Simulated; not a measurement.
# Zone-centre vibrations of CH₄

CH₄, cubic, space group I4̄3m (No. 217), with a = 4.252 Å. Zone-centre modes computed with LDA by linear response (a plane-wave cutoff of 420 eV and 8 × 8 × 8 k-points), at the computed lattice constants. Each line is drawn with a width of 10 cm⁻¹, chosen for the plot; the lines are those of transverse modes, and the longitudinal ones of polar modes lie higher.

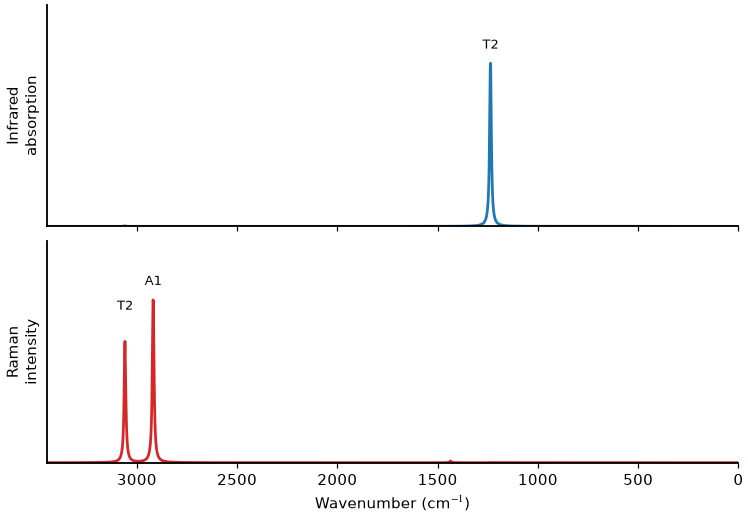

Of the 15 modes at the zone centre three are acoustic. The other 12 lie at five frequencies. Only the T2 mode at 1236.4 cm⁻¹ shows in the infrared spectrum. In the Raman spectrum the A1 mode at 2918.4 cm⁻¹ is the strongest. The mode at 209 cm⁻¹ has next to no strength in either spectrum. The vibrations raise the dielectric constant from 2.20 (electrons alone) to 2.23. Away from the zone centre this structure has imaginary frequencies with LDA, so it isn't stable at this level.

```
frequency (cm⁻¹)  modes  symmetry  infrared (strongest = 100)  Raman (strongest = 100)
           208.8      3        T1                           0                        0
          1236.4      3        T2                         100                      0.2
          1435.7      2         E                           0                      1.0
          2918.4      1        A1                           0                      100
          3059.0      3        T2                         0.3                       72
```

The structure is taken as given: this run doesn't tell whether it is the form that the compound takes at room conditions.

The run (DFPT phonons and Raman tensors, LDA, H4C, 5 atoms, k-mesh 8×8×8, cutoff 420 eV) took 15 s on 4 threads of Arm Neoverse V2, shared host.
